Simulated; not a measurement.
# BeS (F-43m): from the cell to its phonons, part 2 of 2

Aim: the phonons of BeS (F-43m) at a cell relaxed beforehand at this level. After the zone centre comes a 4×4×4 q mesh on a 8×8×8 k mesh.

DFT LDA, scalar-relativistic, plane waves, PAW; PAW set soft_1.

So far. Step 2 (Linear response at the zone centre): Before it was imposed, the acoustic sum rule was missed by 1.5e-5 eV/Å² and the charge sum rule by 5.7e-6 e. Small misses are needed for a sound result but don't prove that mesh and cutoff are converged. The lowest optical mode is real, 593 cm⁻¹.

The database entry behind the starting cell differs from later determinations by our own check (0.1 to 0.3 % short, probably kX units), so it need not match the best structure at ambient conditions.

## Step 3: Response at finite wavevector

Stability and thermal properties need the whole zone. Linear response on a 4×4×4 q mesh gives force constants as far as a supercell of that size would, and the tensors from the zone-centre run are typed in so that the long-range dipole term is interpolated apart.

File input.yaml:

```yaml
crystal:
  lattice:
    - [0.0, 2.3980410809, 2.3980410809]
    - [2.3980410809, 0.0, 2.3980410809]
    - [2.3980410809, 2.3980410809, 0.0]
  atoms:
    - { symbol: Be, position: [0.0, 0.0, 0.0] }
    - { symbol: S, position: [0.25, 0.25, 0.25] }
kpoints:
  mp_grid: { grid: [8, 8, 8] }
hamiltonian:
  xc: lda
  pseudopotentials: { kind: paw, paw: { folder: soft_1 }, xc_functional: pbe }
scf:
  occupations: { method: fixed }
output:
  eigenvalues: true
phonons:
  method: dfpt
  qmesh: [4, 4, 4]
  temperatures: { t_max: 1000, t_step: 50 }
  qpath:
    path:
      - [[0.0, 0.0, 0.0], [-0.5, -0.5, 0.0], [-0.375, -0.375, 0.25]]
      - [[-0.375, 0.0, 0.375], [0.0, 0.0, 0.0], [0.0, 0.0, 0.5], [-0.5, -0.25, 0.25], [-0.5, -0.5, 0.0]]
    npoints: 10
  non_analytic_term:
    high_frequency_dielectric_tensor: [[5.4282, 0.0, 0.0], [0.0, 5.4282, 0.0], [0.0, 0.0, 5.4282]]
    born_effective_charges:
      - { species: Be, tensor: [[1.5393, 0.0, 0.0], [0.0, 1.5393, 0.0], [0.0, 0.0, 1.5393]] }
      - { species: S, tensor: [[-1.5393, 0.0, 0.0], [0.0, -1.5393, 0.0], [0.0, 0.0, -1.5393]] }
    source: "zone-centre run at this cell"
```

On the command line:

```console
$ dft run input.yaml --threads 4 --pin off --max-ram 10240MiB --backend cpu --events-out ev --progress --plain --runs-dir out
```

Numbers of over 12 decimals in the logs are rounded to 6 here.

Log:

```text
Warning: phonons: the dynamical matrix that this run interpolates holds no multipole term above the dipole-dipole one, and a site of this crystal is no centre of inversion, so its interpolated transverse optical and acoustic branches and sound speeds can stay off near Gamma, and the density of states and the thermodynamics with them. What a run solves at a wave vector of phonons.qpoints, Gamma apart, where the deck admits one, is free of this, and under fd what a larger phonons.supercell samples
[...]
Crystal: 2 atoms, lattice volume = 27.580 Å³
Basis set: ecut = 420 eV, 537 PW (Γ), exchange–correlation on 48×48×48 points (8 copies of the dense FFT grid, shifted against one another)
Bands: 8, of which v1, the nominal top of the filled ones, is band 4 counted from 1 (3 counted from 0)
Symmetry: 24 space group operations
k-points: 29 of 512 (time reversal used)
[...]
SCF iter   1: F=—  HF=-960.233455 eV  |F-HF|=—  |Δ(HF+E_count)|=         —  Δρ=4.61e-2  dr2=5.71e-1  ethr=3.10e-3  ⟨swp⟩=4.8  Hψ=1697  notcnv=0  defer=39
[...]
SCF iter   8: F=-960.018554 eV  HF=-960.018554 eV  |F-HF|=0.00e0  |Δ(HF+E_count)|=  7.96e-12  Δρ=3.11e-8  dr2=2.97e-13  ethr=1.00e-12  ⟨swp⟩=7.6  Hψ=1430  notcnv=0
SCF 1 converged in 8 iterations: F = -960.018554 eV  dr2 = 2.97e-13
[...]
NSCF: frozen V_eff on 29 k-points
[...]
DFPT response loops at q = (0, 0, 0) (fractional): preconditioner auto → none (the input reference at scf.mixing.eps_inf says where Resta's filter doesn't serve); β = 0.50; Broyden in place of MSR1
[...]
SCF converged after 8 iterations
Free energy (F): -960.018554 eV
[...]
Internal energy: -960.018554 eV  (E = F + TS)
E sigma→0 (E₀):  -960.018554 eV
Fermi energy:    5.554626 eV
[...]
--- Band table (eV; the first three rows and the last of 29) ---
[...]
--- Phonons (Γ-DFPT): 2 representative perturbations + reference (Σ response iterations 6) ---
  ASR residual: 5.770e-6 → 0.000e0 eV/Å²; symmetrization residual: 1.309e-7 eV/Å²
  ASR residual per site (eV/Å²): 5.77e-6 9.87e-7
  Γ frequencies (cm⁻¹): 0.00 0.00 0.00 592.74 592.74 592.74
--- Phonons (arbitrary-q DFPT): 8 irreducible q on the 4×4×4 mesh ---
  q = [0.0000, 0.0000, 0.0000] (star 1, of the zone-centre solve; hermiticity 2.88e-8, symmetrization 9.77e-16): -0.00 -0.00 0.00 592.74 592.74 592.74
  q = [0.0000, 0.0000, 0.2500] (star 8, 2 solved perturbations on 288 of 512 k-point pairs; hermiticity 1.57e-8, symmetrization 1.29e-14): 124.55 124.55 258.56 580.16 580.16 658.51
[...]
q = [0.0000, 0.2500, 0.2500] (star 6, 4 solved perturbations in 528 linear systems a pass and spin channel, the states on 164 of 512 k-point pairs; hermiticity 3.96e-8, symmetrization 7.01e-15): 173.42 173.42 262.47 561.53 561.53 676.97
[...]
sum rule: each row above includes the acoustic sum rule's correction from the zone centre's row sums; it moved no ω² by more than (0.42 cm⁻¹)²
  mesh force constants: q→R imaginary residual 1.33e-18; ASR residual 5.770e-6 → 0.000e0 eV/Å²; symmetrization residual 8.882e-15 eV/Å²
  interpolated dispersion: 63 rows × 6 modes
  density of states and harmonic sums: on the 24×24×24 q-mesh, interpolated from the force constants of a 4×4×4 supercell (with the dipole–dipole term of supplied tensors)
  largest difference from the sums on the solved wave vectors: F 8.65e-3 eV, S 1.27e-5 and C_V 4.00e-6 eV/K
  zero-point energy: 0.154760 eV/cell   skipped modes (ω ≤ 0): 3   left out of the sums: 3.62e-5 of the cell's modes: C_V's classical limit lies that fraction below 3 k_B per atom; for a crystal, a wire or a layer, F and S can be off by more, and a phonons.interpolated_qmesh denser along its periods is the remedy for the sampling
```

Run time: 19 s. Hardware: 4 threads of Arm Neoverse V1, shared host; peak memory 0.51 GiB; 71 s of CPU time.

Numbers from this step:

```
sum-rule residual before enforcement                       : 5.77e-6 eV/Å²
lowest frequency on the path                               : 0 cm⁻¹
highest frequency on the path or at a solved wavevector    : 679.7 cm⁻¹
mean frequency                                             : 416.1 cm⁻¹
Debye temperature (second moment)                          : 842 K
logarithmic mean frequency                                 : 369.6 cm⁻¹
lowest mode on the q mesh (acoustic modes at Γ apart)      : 124.5 cm⁻¹
zero-point energy per atom                                 : 77.38 meV
heat capacity at 300 K                                     : 17.75 J/(mol atoms K)
vibrational entropy at 300 K                               : 14.86 J/(mol atoms K)
edges of the widest gap between branches, on path and mesh : 377.5, 540.8 cm⁻¹
```

Frequencies (cm⁻¹) solved at each irreducible wavevector; negative means imaginary. Frequencies by wavevector, by row:

| q in reciprocal lattice units | star | mode 1 | mode 2 | mode 3 | mode 4 | mode 5 | mode 6 |
| --- | --- | --- | --- | --- | --- | --- | --- |
| 0 0 0 | 1 | 0 | 0 | 0 | 592.7 | 592.7 | 592.7 |
| 0 0 0.25 | 8 | 124.5 | 124.5 | 258.6 | 580.2 | 580.2 | 658.5 |
| 0 0 -0.5 | 4 | 162.4 | 162.4 | 374.6 | 575.2 | 575.2 | 630.1 |
| 0 0.25 0.25 | 6 | 173.4 | 173.4 | 262.5 | 561.5 | 561.5 | 677 |
| 0 0.25 -0.5 | 24 | 205.6 | 260.9 | 342.8 | 553.9 | 559.8 | 629.3 |
| 0 0.25 -0.25 | 12 | 181.4 | 256.6 | 314.8 | 565.4 | 572.4 | 615.2 |
| 0 -0.5 -0.5 | 3 | 229.6 | 229.6 | 377.5 | 540.8 | 540.8 | 674.5 |
| 0.25 -0.5 -0.25 | 6 | 271.8 | 281.8 | 335.9 | 547.8 | 571.8 | 591.3 |

Interpolated from a 4×4×4 q mesh, with the LO-TO term (at Γ the limit along the path; where Γ stands inside the path, tables give the limit on arrival). The phonon branches at the labelled points (cm⁻¹):

| point | branch 1 | branch 2 | branch 3 | branch 4 | branch 5 | branch 6 |
| --- | --- | --- | --- | --- | --- | --- |
| Γ | 0 | 0 | 0 | 593 | 593 | 680 |
| X | 230 | 230 | 378 | 541 | 541 | 674 |
| U | 220 | 294 | 348 | 547 | 548 | 628 |
| jump to K | 220 | 294 | 348 | 547 | 548 | 628 |
| Γ | 0 | 0 | 0 | 593 | 593 | 680 |
| L | 162 | 162 | 375 | 575 | 575 | 630 |
| W | 272 | 282 | 336 | 548 | 572 | 591 |
| X | 230 | 230 | 378 | 541 | 541 | 674 |

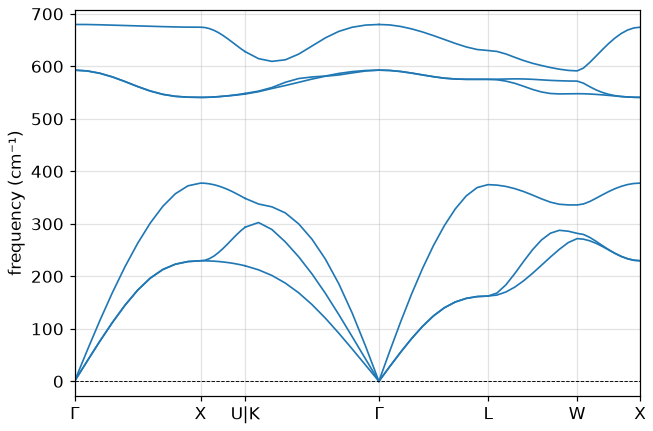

Phonon branches along the path.

The phonon density of states has structure finer than the step of the table below, so its rows give means over 50 cm⁻¹, whole bins alone (the curve runs from 5 to 685 cm⁻¹). Peaks (cm⁻¹: height): 225.0: 0.0199, 345.0: 0.0227, 575.0: 0.0638, 615.0: 0.0189.

Tetrahedra on a 24×24×24 mesh, mean over bins of 10 cm-1. Interpolated from a 4×4×4 q mesh. Phonon density of states against wavenumber; means over each step:

| wavenumber (cm⁻¹) | phonon density of states (1/cm⁻¹/cell) |
| --- | --- |
| 50 | 4.5e-4 |
| 100 | 0.00199 |
| 150 | 0.00755 |
| 200 | 0.0159 |
| 250 | 0.0138 |
| 300 | 0.00739 |
| 350 | 0.0128 |
| 400 | 1.7e-4 |
| 450 | 0 |
| 500 | 0 |
| 550 | 0.0308 |
| 600 | 0.0173 |
| 650 | 0.0112 |

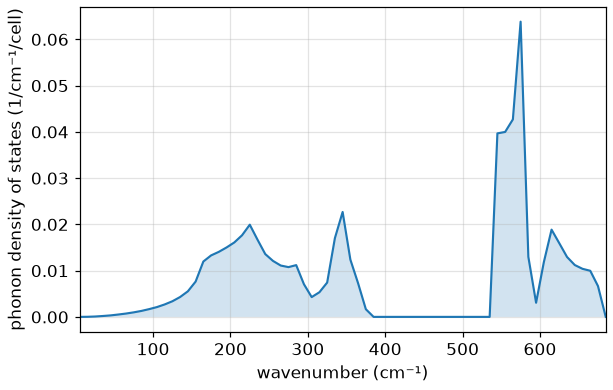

Phonon density of states, plotted against wavenumber.

The partial phonon density of states has structure finer than the step of the table below, so its rows give means over 50 cm⁻¹, whole bins alone (the curve runs from -10 to 710 cm⁻¹). Peaks (cm⁻¹: height): Be 574.1: 0.0452, 614.9: 0.0168; S 225.5: 0.0163, 343.2: 0.0206, 574.1: 0.0105.

Phonopy on the run's constants, 21x21x21 mesh, Gaussian sigma 5.1 cm-1. Interpolated from a 4×4×4 q mesh. Table of partial phonon density of states by wavenumber; means over each step; values in 1/cm⁻¹/cell:

| wavenumber (cm⁻¹) | Be | S |
| --- | --- | --- |
| 50 | 9.8e-5 | 3.6e-4 |
| 100 | 4.3e-4 | 0.00158 |
| 150 | 0.00155 | 0.00605 |
| 200 | 0.00305 | 0.0127 |
| 250 | 0.00247 | 0.0113 |
| 300 | 0.00105 | 0.00644 |
| 350 | 5.0e-4 | 0.0122 |
| 400 | 2.2e-6 | 1.9e-4 |
| 450 | 0 | 0 |
| 500 | 1.8e-6 | 3.5e-7 |
| 550 | 0.0247 | 0.00581 |
| 600 | 0.0154 | 0.00227 |
| 650 | 0.0102 | 9.7e-4 |

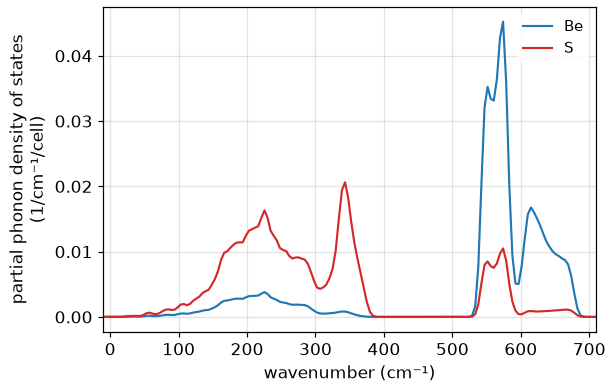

Partial phonon density of states, plotted against wavenumber.

Second derivatives of the energy by pair, one row for each kind of neighbour of each atom listed. Each entry sums the pair over the periodic images of the supercell that the q mesh stands for, and in a polar crystal it holds the long-range dipole part too. Force constants by pair, by row:

| atom | neighbour | distance (Å) | third of the trace (eV/Å²) | along the pair's line (eV/Å²) |
| --- | --- | --- | --- | --- |
| Be1 | itself | 0 | 10.03 | – |
| Be1 | S | 2.077 | -2.406 | -5.204 |
| Be1 | Be | 3.391 | -0.0062 | -0.6189 |
| Be1 | S | 3.977 | -0.0118 | 0.1258 |
| Be1 | Be | 4.796 | -0.0116 | -0.0832 |
| Be1 | S | 5.226 | 0.0229 | 0.1756 |
| Be1 | Be | 5.874 | -0.0292 | -0.0922 |
| Be1 | S | 6.23 | 0.0108 | 0.0391 |
| Be1 | S | 6.23 | 0.0013 | 0.0309 |
| S2 | itself | 0 | 12.75 | – |
| S2 | Be | 2.077 | -2.406 | -5.204 |
| S2 | S | 3.391 | -0.2488 | -1.044 |
| S2 | Be | 3.977 | -0.0118 | 0.1258 |
| S2 | S | 4.796 | 0.0028 | -0.0411 |
| S2 | Be | 5.226 | 0.0229 | 0.1756 |
| S2 | S | 5.874 | -0.0092 | -0.0484 |
| S2 | Be | 6.23 | 0.0108 | 0.0391 |
| S2 | Be | 6.23 | 0.0013 | 0.0309 |

Harmonic thermodynamic functions per atom, from the density of states. Interpolated from a 4×4×4 q mesh. Thermodynamic functions, by row:

| T (K) | F_vib (meV/atom) | S (J/mol-atom/K) | C_V (J/mol-atom/K) |
| --- | --- | --- | --- |
| 0 | 77.38 | 0 | 0 |
| 50 | 77.34 | 0.354 | 1.162 |
| 100 | 76.69 | 2.406 | 5.369 |
| 200 | 71.08 | 8.598 | 12.98 |
| 300 | 58.87 | 14.86 | 17.75 |
| 400 | 40.55 | 20.36 | 20.35 |
| 500 | 16.94 | 25.07 | 21.81 |
| 600 | -11.2 | 29.13 | 22.69 |
| 700 | -43.27 | 32.67 | 23.25 |
| 800 | -78.79 | 35.8 | 23.63 |
| 900 | -117.4 | 38.6 | 23.89 |
| 1000 | -158.7 | 41.13 | 24.09 |

Harmonic mean-square displacement, third of the trace. Interpolated from a 4×4×4 q mesh. Mean square displacements, by row:

| T (K) | Be1 U_eq (Å²) | S2 U_eq (Å²) |
| --- | --- | --- |
| 0 | 0.00415 | 0.00214 |
| 100 | 0.00451 | 0.00253 |
| 300 | 0.00694 | 0.00501 |
| 600 | 0.0119 | 0.00943 |

Symmetry leaves 8 wavevectors to solve. The lowest mode among them, the acoustic zeros apart, lies at q = (0, 0, 0.25) and is real, 125 cm⁻¹.

## Step 4: Finite displacements in a supercell

Finite displacements in a 2×2×2 supercell give force constants from forces alone. They are exact at the wavevectors that the supercell holds, where they check the linear-response result.

input.yaml: that of step 3 with these lines changed.

```diff
@@ -18,4 +18,4 @@
 phonons:
-  method: dfpt
-  qmesh: [4, 4, 4]
+  method: fd
+  supercell: [2, 2, 2]
   temperatures: { t_max: 1000, t_step: 50 }
```

Log:

```text
[...]
Crystal: 16 atoms, lattice volume = 220.643 Å³
Basis set: ecut = 420 eV, 4285 PW (Γ)
Bands: 48, of which v1, the nominal top of the filled ones, is band 32 counted from 1 (31 counted from 0)
Symmetry: 192 space group operations
k-points: 8 of 64 (time reversal used)
[...]
SCF iter   1: F=—  HF=-7680.148424 eV  |F-HF|=—  |Δ(HF+E_count)|=         —  Δρ=3.20e-8  dr2=3.12e-12  ethr=1.00e-12  ⟨swp⟩=3.0  Hψ=953  notcnv=0
[...]
SCF iter   2: F=-7680.148424 eV  HF=-7680.148424 eV  |F-HF|=1.82e-12  |Δ(HF+E_count)|=    0.00e0  Δρ=1.12e-8  dr2=3.86e-13  ethr=1.00e-12  ⟨swp⟩=3.9  Hψ=991  notcnv=0
SCF 1 converged in 2 iterations: F = -7680.148424 eV  dr2 = 3.86e-13
[...]
Symmetry: 2 space group operations
k-points: 24 of 64 (time reversal used)
iter 1 solved again at ethr=1.23e-8 eV; its pass at ethr=3.10e-3 eV (dr2=7.89e-6 eV) is discarded
[...]
SCF iter   7: F=-7680.148392 eV  HF=-7680.148392 eV  |F-HF|=9.09e-13  |Δ(HF+E_count)|=  8.19e-12  Δρ=1.80e-8  dr2=8.64e-13  ethr=1.00e-12  ⟨swp⟩=7.0  Hψ=5172  notcnv=0
SCF 2 converged in 7 iterations: F = -7680.148392 eV  dr2 = 8.64e-13
[...]
SCF iter   6: F=-7680.148385 eV  HF=-7680.148385 eV  |F-HF|=3.64e-12  |Δ(HF+E_count)|=  1.09e-11  Δρ=4.31e-8  dr2=5.73e-12  ethr=1.00e-12  ⟨swp⟩=7.0  Hψ=5327  notcnv=0
SCF 3 converged in 6 iterations: F = -7680.148385 eV  dr2 = 5.73e-12
[...]
SCF converged after 2 iterations
Free energy (F): -7680.148424 eV
[...]
Internal energy: -7680.148424 eV  (E = F + TS)
E sigma→0 (E₀):  -7680.148424 eV
Fermi energy:    5.554626 eV
[...]
--- Band table (eV; the first three rows and the last of 8) ---
  k-point 0: bands = [... 28 lower, 4.4618, 5.5546, 5.5546, 5.5546, 8.3799, 8.3799, 8.3799, 10.3064, ... 12 higher]
  k-point 1: bands = [... 28 lower, 4.5835, 4.5835, 5.3405, 5.3405, 9.0483, 9.0483, 9.0483, 11.0237, ... 12 higher]
  k-point 2: bands = [... 28 lower, 4.9191, 4.9191, 4.9191, 4.9191, 10.0854, 10.0854, 10.0854, 10.0854, ... 12 higher]
  k-point 7: bands = [... 28 lower, 4.3676, 4.3676, 4.3676, 4.3676, 10.9166, 10.9166, 10.9166, 10.9166, ... 12 higher]
--- Phonons: 2 displaced members + reference (amplitude 0.0025 Å, Σ member SCF iterations 13) ---
  symmetry images taken by strict's conditions (phonons.symmetry_images: auto; settled by the asymmetry read); asymmetry of the core-correction force 1.2e-7 eV/Å at the most on a site, 1.2e-6 eV/Å summed over every site of the supercell
  ASR residual: 2.453e-4 → 0.000e0 eV/Å²; symmetrization residual: 2.936e-5 eV/Å²
  largest component of a force at the reference: 1.6e-16 eV/Å
  ASR residual per site (eV/Å²): 1.43e-5 2.45e-4
  Γ frequencies (cm⁻¹): 0.00 0.00 0.00 592.75 592.75 592.75
[...]
```

Wall time 8.5 s (4 threads); peak memory 0.63 GiB; 32 s of CPU time.

This step gave:

```
atoms in the supercell                                  : 16
sum-rule residual before enforcement                    : 2.45e-4 eV/Å²
highest optical mode at the zone centre (no LO-TO term) : 592.8 cm⁻¹
lowest optical zone-centre mode                         : 592.8 cm⁻¹
```

Interpolated from a 2×2×2 supercell, rough between the solved points, with the LO-TO term (at Γ the limit along the path; where Γ stands inside the path, tables give the limit on arrival). Phonon branches along the path, in cm⁻¹:

| point | branch 1 | branch 2 | branch 3 | branch 4 | branch 5 | branch 6 |
| --- | --- | --- | --- | --- | --- | --- |
| Γ | 0 | 0 | 0 | 593 | 593 | 680 |
| X | 230 | 230 | 378 | 541 | 541 | 674 |
| U | 213 | 288 | 353 | 553 | 563 | 638 |
| jump to K | 213 | 288 | 353 | 553 | 563 | 638 |
| Γ | 0 | 0 | 0 | 593 | 593 | 680 |
| L | 162 | 162 | 375 | 575 | 575 | 630 |
| W | 263 | 266 | 347 | 546 | 590 | 616 |
| X | 230 | 230 | 378 | 541 | 541 | 674 |

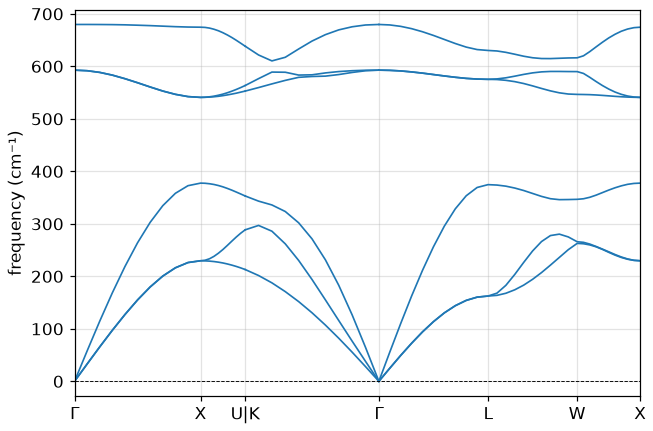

Phonon branches along the path.

The phonon density of states has structure finer than the step of the table below, so its rows give means over 25 cm⁻¹, whole bins alone (the curve runs from 5 to 685 cm⁻¹). Peaks (cm⁻¹: height): 225.0: 0.0164, 345.0: 0.0231, 585.0: 0.0570, 625.0: 0.0197.

Tetrahedra on a 22×22×22 mesh, mean over bins of 10 cm-1. Interpolated from a 2×2×2 supercell, rough between the solved points. Phonon density of states against wavenumber; means over each step:

| wavenumber (cm⁻¹) | phonon density of states (1/cm⁻¹/cell) |
| --- | --- |
| 25 | 1.5e-4 |
| 50 | 6.1e-4 |
| 75 | 0.00143 |
| 100 | 0.00274 |
| 125 | 0.00486 |
| 150 | 0.00912 |
| 175 | 0.0147 |
| 200 | 0.0158 |
| 225 | 0.0152 |
| 250 | 0.0111 |
| 275 | 0.0101 |
| 300 | 0.00473 |
| 325 | 0.00742 |
| 350 | 0.0179 |
| 375 | 0.00410 |
| 400 | 0 |
| 425 | 0 |
| 450 | 0 |
| 475 | 0 |
| 500 | 0 |
| 525 | 8.5e-4 |
| 550 | 0.0223 |
| 575 | 0.0474 |
| 600 | 0.0116 |
| 625 | 0.0161 |
| 650 | 0.0140 |

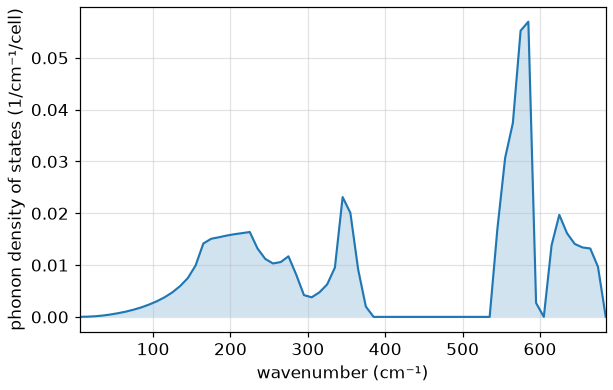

Phonon density of states, plotted against wavenumber.

At Γ the two methods differ by at most 0.0 cm⁻¹.

## Step 5: Outcome

```yaml
space_group_within_0p01_a: F-43m
volume_per_atom: 13.8 Å³
gap_on_the_k_mesh: 2.83 eV
highest_optical_mode_at_the_zone_centre_no_lo_to_term: 593 cm⁻¹
top_of_the_zone_centre_spectrum_with_the_field: 680 cm⁻¹
lowest_optical_zone_centre_mode: 593 cm⁻¹
mean_high_frequency_dielectric_constant: 5.43
mean_static_dielectric_constant: 7.14
largest_born_charge_third_of_the_trace: 1.54 e
lowest_mode_on_the_q_mesh_acoustic_modes_at_gamma_apart: 125 cm⁻¹
highest_frequency_on_the_path_or_at_a_solved_wavevector: 680 cm⁻¹
zero_point_energy_per_atom: 77.4 meV
heat_capacity_at_300_k: 17.8 J/(mol atoms K)
vibrational_entropy_at_300_k: 14.9 J/(mol atoms K)
debye_temperature_second_moment: 842 K
imaginary_modes_on_the_4x4x4_q_mesh: none
```

**Reading.** The structure is a minimum as far as tested: no mode is imaginary at the 8 irreducible wavevectors of the 4×4×4 mesh, and the softest away from the acoustic zeros lies at 125 cm⁻¹. Without the field, the optical modes at Γ form one degenerate level at 593 cm⁻¹. The highest mode in this list at Γ, 592.7 cm⁻¹, is mostly motion of Be (78 % of the kinetic energy). With the macroscopic field of the longitudinal modes the top of the zone-centre spectrum lies at 680 cm⁻¹, against 593 cm⁻¹ without it. Lattice motion raises the mean dielectric constant from 5.428 to 7.138. The strongest infrared line is at 593 cm⁻¹. On the path and the mesh, the widest gap between branches runs from 378 to 541 cm⁻¹. Finite displacements and linear response differ by 0.0 cm⁻¹ in the highest zone-centre mode. The program warns that the interpolation holds no quadrupole term, so branches close to Γ can be off in this crystal. The PAW files were made for PBE and serve the other functionals too. These are harmonic frequencies at zero temperature: anharmonic shifts, linewidths and thermal expansion are left out.

[Logs are printed without paths, hosts, clocks, repeated set-up lines and the standing remarks that a program may print on its own settings, such as how far it seeks lower states.]

[Hosts, paths, dates, database ids (printed as entryN), source tags and the programs' standing remarks are cut or masked in the printed files.]
